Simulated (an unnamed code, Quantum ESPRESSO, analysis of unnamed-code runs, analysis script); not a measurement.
# AlN (P6_3mc):Al_i, transition levels from a 72-atom cell (Quantum ESPRESSO)

Aim: transition levels and formation energies of Al_i in AlN (P6_3mc), from a cell of 72 host atoms with 1 Al put in.

Calculated with Quantum ESPRESSO 7.5; Quantum ESPRESSO plane-wave DFT, LDA, GBRV 1.5 LDA potentials.

### Step 1. The structure

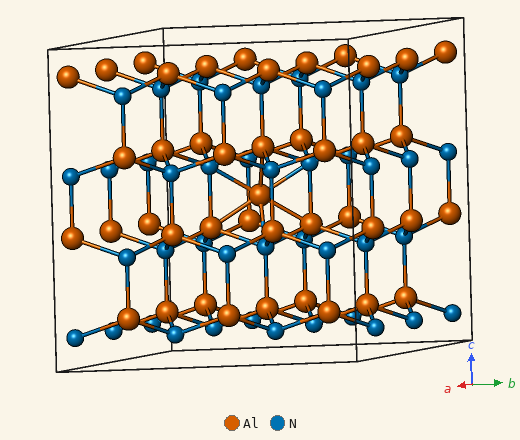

Start, viewed slightly off an axis; aluminium orange, nitrogen blue. Some periodic images of atoms are drawn too.

The cell holds 73 atoms: 37 Al and 36 N. Its edges and angles: a = 9.267 Å, b = 9.267 Å, c = 9.886 Å, α = 90.0°, β = 90.0°, γ = 120.0°. It derives from AlN (space group P6_3mc). Nearest the centre at fractional (0.768, 0.717, 0.095): Al73 at 0.00 Å, N71 at 1.81 Å, Al65 at 1.81 Å, Al62 at 1.81 Å, N60 at 1.81 Å, Al70 at 1.81 Å, N68 at 1.81 Å, N39 at 2.76 Å.

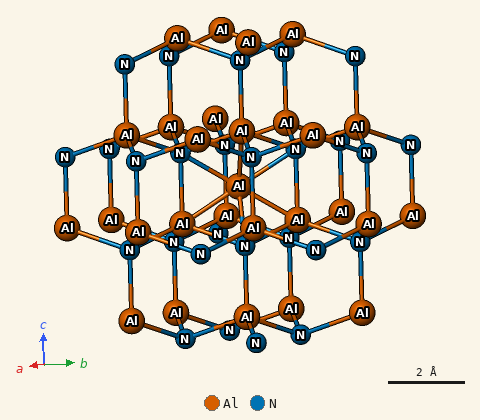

The atoms within 5 Å of the centre.

As a file:

```
CELL_PARAMETERS angstrom
9.26655 0.00000 0.00000
-4.63327 8.02507 0.00000
0.00000 0.00000 9.88609
ATOMIC_POSITIONS crystal
Al 0.22222 0.11111 0.24950
Al 0.11111 0.22222 0.49950
N 0.22222 0.11111 0.44050
N 0.11111 0.22222 0.19050
Al 0.22222 0.11111 0.74950
Al 0.11111 0.22222 0.99950
N 0.22222 0.11111 0.94050
N 0.11111 0.22222 0.69050
Al 0.22222 0.44444 0.24950
Al 0.11111 0.55556 0.49950
N 0.22222 0.44444 0.44050
N 0.11111 0.55556 0.19050
Al 0.22222 0.44444 0.74950
Al 0.11111 0.55556 0.99950
N 0.22222 0.44444 0.94050
N 0.11111 0.55556 0.69050
Al 0.22222 0.77778 0.24950
Al 0.11111 0.88889 0.49950
N 0.22222 0.77778 0.44050
N 0.11111 0.88889 0.19050
Al 0.22222 0.77778 0.74950
Al 0.11111 0.88889 0.99950
N 0.22222 0.77778 0.94050
N 0.11111 0.88889 0.69050
Al 0.55556 0.11111 0.24950
Al 0.44444 0.22222 0.49950
N 0.55556 0.11111 0.44050
N 0.44444 0.22222 0.19050
Al 0.55556 0.11111 0.74950
Al 0.44444 0.22222 0.99950
N 0.55556 0.11111 0.94050
N 0.44444 0.22222 0.69050
Al 0.55556 0.44444 0.24950
Al 0.44444 0.55556 0.49950
N 0.55556 0.44444 0.44050
N 0.44444 0.55556 0.19050
Al 0.55556 0.44444 0.74950
Al 0.44444 0.55556 0.99950
N 0.55556 0.44444 0.94050
N 0.44444 0.55556 0.69050
Al 0.55556 0.77778 0.24950
Al 0.44444 0.88889 0.49950
N 0.55556 0.77778 0.44050
N 0.44444 0.88889 0.19050
Al 0.55556 0.77778 0.74950
Al 0.44444 0.88889 0.99950
N 0.55556 0.77778 0.94050
N 0.44444 0.88889 0.69050
Al 0.88889 0.11111 0.24950
Al 0.77778 0.22222 0.49950
N 0.88889 0.11111 0.44050
N 0.77778 0.22222 0.19050
Al 0.88889 0.11111 0.74950
Al 0.77778 0.22222 0.99950
N 0.88889 0.11111 0.94050
N 0.77778 0.22222 0.69050
Al 0.88889 0.44444 0.24950
Al 0.77778 0.55556 0.49950
N 0.88889 0.44444 0.44050
N 0.77778 0.55556 0.19050
Al 0.88889 0.44444 0.74950
Al 0.77778 0.55556 0.99950
N 0.88889 0.44444 0.94050
N 0.77778 0.55556 0.69050
Al 0.88889 0.77778 0.24950
Al 0.77778 0.88889 0.49950
N 0.88889 0.77778 0.44050
N 0.77778 0.88889 0.19050
Al 0.88889 0.77778 0.74950
Al 0.77778 0.88889 0.99950
N 0.88889 0.77778 0.94050
N 0.77778 0.88889 0.69050
Al 0.76830 0.71749 0.09500
```

The host's dielectric constants go in as inputs: (4.48, 4.48, 4.71) for the electrons alone, (8.13, 8.13, 9.66) with the ions, computed on the host (DFPT, PBEsol (unnamed code)).

The cell's shortest repeat is 9.3 Å.

### Step 2. Quantum ESPRESSO: the charge states

Each charge needs its own total energy at its own relaxed structure. Quantum ESPRESSO starts from the structures that the unnamed code relaxed in the same cell. A uniform background keeps charged cells neutral.

Method: Quantum ESPRESSO plane-wave DFT, LDA, GBRV 1.5 LDA potentials. One state in full; the table below says how the others differ.

Input file pw.in:

```
&CONTROL
  calculation = 'relax'
  prefix = 'pwscf'
  outdir = './tmp'
  pseudo_dir = './pseudo'
  tprnfor = .true.
  disk_io = 'low'
  nstep = 70
  forc_conv_thr = 0.00078
  etot_conv_thr = 0.0001
/
&SYSTEM
  ibrav = 0
  nat = 73
  ntyp = 2
  ecutwfc = 40
  ecutrho = 324
  nbnd = 149
  occupations = 'fixed'
  tot_charge = 1
  nosym = .true.
/
&ELECTRONS
  conv_thr = 7d-08
  electron_maxstep = 100
  mixing_beta = 0.5
/
&IONS
  ion_dynamics = 'bfgs'
/
ATOMIC_SPECIES
Al    26.9815 al_lda_v1.uspp.F.UPF
N     14.0070 n_lda_v1.2.uspp.F.UPF
CELL_PARAMETERS angstrom
   9.2665478325    0.0000000855    0.0000000000
  -4.6332739902    8.0250657855    0.0000000000
   0.0000000000    0.0000000000    9.8860872122
ATOMIC_POSITIONS angstrom
Al     1.5490381408    0.9146235279    2.4573382692
Al     0.0150522624    1.8064896776    4.9517119746
[... 19 atom lines left out ...]
Al    -3.0864705926    7.1370666243    9.8477953867
[... 10 atom lines left out ...]
Al     3.0930244751    3.4846612495    2.5532733205
[... 2 atom lines left out ...]
N      1.6116147909    4.5612779994    1.9102755877
[... 1 atom line left out ...]
Al     1.5217972957    4.4921155256    9.7156954395
N      3.0908089957    3.5521380348    9.2657940550
[... 20 atom lines left out ...]
N      4.5803743439    4.5633249798    1.9020542423
[... 1 atom line left out ...]
Al     4.6667994304    4.4887533142    9.7122546721
[... 2 atom lines left out ...]
Al     4.8345157843    6.3229812232    2.7724826197
[... 2 atom lines left out ...]
N      3.0992735652    7.0508012961    2.5288519517
[... 1 atom line left out ...]
Al     3.0865859690    6.9859484606    9.2691394784
N      4.8077026973    6.2274477622    9.0436850294
[... 1 atom line left out ...]
Al     3.0977498721    5.6816902391    1.3125074865
K_POINTS crystal
1
0.25 0.25 0.25 1.0
```

Input file pp_potential.in:

```
&INPUTPP
  prefix = 'pwscf'
  outdir = './tmp'
  filplot = 'potential.dat'
  plot_num = 11
/
&PLOT
  nfile = 1
  filepp(1) = 'potential.dat'
  iflag = 3
  output_format = 6
  fileout = 'potential.cube'
/
```

The run is started by

```sh
> OMP_NUM_THREADS=1 mpirun -n 4 pw.x -in pw.in > pw.out
> OMP_NUM_THREADS=1 mpirun -n 4 pp.x -in pp_potential.in > pp_potential.out
```

The program printed:

```text
[shortened: banners, details of potentials and solvers, and blank lines are left out]
     bravais-lattice index     =            0
     lattice parameter (alat)  =      17.5112  a.u.
     unit-cell volume          =    4961.2100 (a.u.)^3
     number of atoms/cell      =           73
     number of atomic types    =            2
     number of electrons       =       290.00
     number of Kohn-Sham states=          149
     kinetic-energy cutoff     =      40.0000  Ry
     charge density cutoff     =     324.0000  Ry
     scf convergence threshold =      7.0E-08
     mixing beta               =       0.5000
     number of iterations used =            8  plain     mixing
     energy convergence thresh.=      1.0E-04
     force convergence thresh. =      7.8E-04
     Exchange-correlation= SLA  PZ   NOGX NOGC
                           (   1   1   0   0   0   0   0)
     nstep                     =           70
     crystal axes: (cart. coord. in units of alat)
               a(1) = (   1.000000   0.000000   0.000000 )
               a(2) = (  -0.500000   0.866025   0.000000 )
               a(3) = (   0.000000   0.000000   1.066858 )
     PseudoPot. # 1 for Al read from file:
     al_lda_v1.uspp.F.UPF
     Pseudo is Ultrasoft + core correction, Zval =  3.0
[...]
PseudoPot. # 2 for N  read from file:
     n_lda_v1.2.uspp.F.UPF
     Pseudo is Ultrasoft + core correction, Zval =  5.0
     atomic species   valence    mass     pseudopotential
     Al                3.00    26.98150     Al( 1.00)
     N                 5.00    14.00700     N ( 1.00)
     No symmetry found
     site n.     atom                  positions (alat units)
[...]
k = 0.2500 0.4330 0.2343 ( 21203 PWs)   bands (ev):
    -7.9200  -7.5467  -7.3757  -7.2406  -6.9910  -6.8921  -6.6497  -6.5861
[...]
highest occupied, lowest unoccupied level (ev):    10.1096   11.9770
!    total energy              =    -979.70259499 Ry
     estimated scf accuracy    <       0.00000002 Ry
[...]
convergence has been achieved in  12 iterations
     Forces acting on atoms (cartesian axes, Ry/au):
     atom    1 type  1   force =    -0.00003030   -0.00004689    0.00001671
[...]
Total force =     0.008119     Total SCF correction =     0.000360
[...]
number of scf cycles    =   1
     number of bfgs steps    =   0
     energy             new  =    -979.7025949889 Ry
     new trust radius        =       0.0031958828 bohr
[...]
ATOMIC_POSITIONS (angstrom)
Al               1.5490221078        0.9145987163        2.4573471108
[...]
Self-consistent Calculation
[...]
k = 0.2500 0.4330 0.2343 ( 21203 PWs)   bands (ev):
    -7.9220  -7.5470  -7.3762  -7.2394  -6.9904  -6.8918  -6.6503  -6.5878
[...]
highest occupied, lowest unoccupied level (ev):    10.1076   11.9708
!    total energy              =    -979.70265553 Ry
[...]
convergence has been achieved in   6 iterations
     Forces acting on atoms (cartesian axes, Ry/au):
     atom    1 type  1   force =     0.00000617    0.00007288   -0.00007996
[...]
Total force =     0.002257     Total SCF correction =     0.000031
[...]
bfgs converged in   3 scf cycles and   2 bfgs steps
[...]
End of BFGS Geometry Optimization
     Final energy             =    -979.7026555338 Ry
[...]
ATOMIC_POSITIONS (angstrom)
Al               1.5489321421        0.9146425965        2.4573258165
[...]
JOB DONE.
```

Wall time 2.1 min (4 MPI ranks of Arm Neoverse V1, shared host); peak memory 1.4 GiB; 8.5 min of CPU time.

The runs, on 4 MPI ranks of Arm Neoverse V1, shared host:

```tsv
charge	moment held (μB)	k-points	occupations	outcome	force calls	largest force component (eV/Å)	time
+1	no spin	one point at (¼, ¼, ¼)	fixed	converged	3	0.020	2.1 min
0	1	one point at (¼, ¼, ¼)	fixed	converged	3	0.014	4.5 min
+3	no spin	one point at (¼, ¼, ¼)	fixed	converged	3	0.015	1.9 min
+2	1	one point at (¼, ¼, ¼)	fixed	converged	3	0.019	4.4 min
```

### Step 3. Corrections and levels

A charged cell interacts with its periodic copies and the background. The energy of a point charge, screened by the host's static dielectric constant, removes the leading part. The potential at far atoms (Gaussian weight of 0.7 Å), less the host's and less the model's, gives a shift, which enters times the charge.

The host is the defect-free supercell at the same k-points; band edges come from the unit cell, dense mesh. Chemical potentials: Al (fcc) and N (N2 molecule), in the same program.

Quantum ESPRESSO, by state, in eV:

```tsv
charge	moment (μB)	energy over the host, electrons at the valence top	point-charge term	shift at far sites	its spread	correction
0	1	-80.601	0.000	0.125	0.112	0.000
+1	0	-85.215	0.265	0.077	0.102	0.341
+2	1	-88.777	1.059	0.067	0.080	1.194
+3	0	-93.127	2.383	0.060	0.148	2.563
```

Potentials at atomic sites for charge +1, some of the atoms:

```tsv
atom	distance from the model charge, at the starting site (Å)	potential less the host's (eV)	point-charge model (eV)
N60	1.724	-0.412	-0.451
Al65	2.181	-0.714	-0.281
Al22	2.923	0.377	-0.076
Al57	3.568	0.020	0.005
N28	4.135	-0.157	0.041
Al46	4.148	0.380	0.042
N4	4.240	0.177	0.045
N72	4.266	0.300	0.041
Al9	4.628	0.021	0.067
N52	4.717	0.176	0.048
N24	4.924	0.049	0.088
Al21	5.203	0.344	0.101
N32	5.679	0.180	0.116
N8	5.761	0.192	0.117
Al50	6.112	0.246	0.117
```

Levels between the charges obtained, the lowest state of each, in eV from the valence top:

```tsv
level	corrected	uncorrected
(+3/+2)	2.980	4.349
(+2/+1)	2.710	3.562
(+1/0)	4.273	4.614
```

Limit set by the element alone; other compounds of these elements are not counted. Chemical potentials from the elements' reference states: Al 0.00 eV, N -3.44 eV. Formation energy by charge state (Al-rich; gap 4.39 eV):

```tsv
charge	at valence top (eV)	at conduction bottom (eV)	correction included (eV)
+3	-0.16	13.00	2.56
+2	2.82	11.60	1.19
+1	5.53	9.92	0.34
0	9.81	9.81	0.00
```

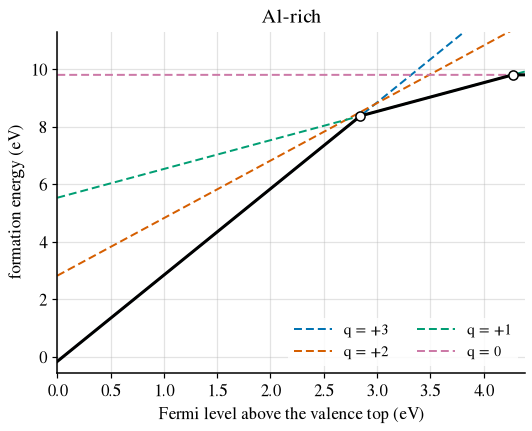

Formation energy against Fermi level; the thick line follows the lowest charge state and circles mark the transition levels.

Limit set by the element alone; other compounds of these elements are not counted. Chemical potentials from the elements' reference states: N 0.00 eV, Al -3.44 eV. Formation energy by charge state (N-rich; gap 4.39 eV):

```tsv
charge	at valence top (eV)	at conduction bottom (eV)	correction included (eV)
+3	3.28	16.44	2.56
+2	6.26	15.03	1.19
+1	8.97	13.36	0.34
0	13.24	13.24	0.00
```

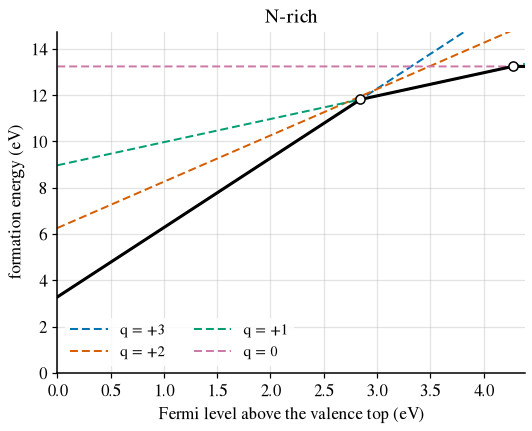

Formation energy against Fermi level; the thick line follows the lowest charge state and circles mark the transition levels.

### Step 4. Outcome

```yaml
gap_of_the_host: 4.39 eV
level_plus_3_plus_1: 2.85 eV above the valence top
formation_energy_at_charge_plus_3_fermi_level_at_the_valence_top_the_exchanged_atoms_from_their_elements: -0.16 eV
formation_energy_at_charge_plus_2_fermi_level_at_the_valence_top_the_exchanged_atoms_from_their_elements: 2.82 eV
formation_energy_at_charge_plus_1_fermi_level_at_the_valence_top_the_exchanged_atoms_from_their_elements: 5.53 eV
formation_energy_at_charge_0_fermi_level_at_the_valence_top_the_exchanged_atoms_from_their_elements: 9.81 eV
```

In words: With Quantum ESPRESSO, Al_i has (+3/+1) at 2.85 eV above the valence top and, in doubt (see the remarks), (+1/0) at 4.27 eV, in a gap of 4.39 eV (charges 0 to +3 were run). The largest correction, 2.563 eV at charge +3, is 2.383 eV from the point charge and 0.180 eV from the shift. (+3/+2) stands at 2.98 eV corrected and at 4.22 eV with the shift of the neutral cell alone and (+1/0) stands at 4.27 eV corrected and at 4.49 eV with the shift of the neutral cell alone; the second value is within 0.25 eV of a band edge or past it. The correction assumes a bound carrier. (+1/0) lies within 0.15 eV of a band edge, inside the error of the method. At this k-point the host supercell misses the unit cell's energy on a dense mesh by 0.016 eV an atom, so the levels may move on a mesh. The added atom ends up to 0.9 Å from its starting site, where the model charge stands; other sites weren't tried, so a charge may sit in a place that isn't its lowest. The potential shift scatters over the far sites; times the charge that is up to 0.45 eV, a measure of how far the corrections hold. Under Al-rich conditions the lowest formation energy of the charges run is negative for Fermi levels from 0.00 to 0.05 eV. Where the chemical potentials rest on the N2 molecule, as in the limit rich in that element, it is taken at 0 K, with no correction of the binding and no zero-point energy. Keep in mind: one k-point off the zone centre stands for the whole zone; LDA makes the gap too small and tends to spread out bound carriers.

[Logs are printed without paths, hosts, clocks, repeated set-up lines and the standing remarks that a program may print on its own settings, such as how far it seeks lower states.]

[Hosts, paths, dates, database ids (printed as entryN), source tags and the programs' standing remarks are cut or masked in the printed files.]

[Where a table of states has a column of steps, it counts the stored structures, which are thinned; the runs took as many ionic steps or more.]

[For some hosts the program warned that the k-mesh of the response run may be too coarse for force constants and the static dielectric constant; such warnings are not shown here.]
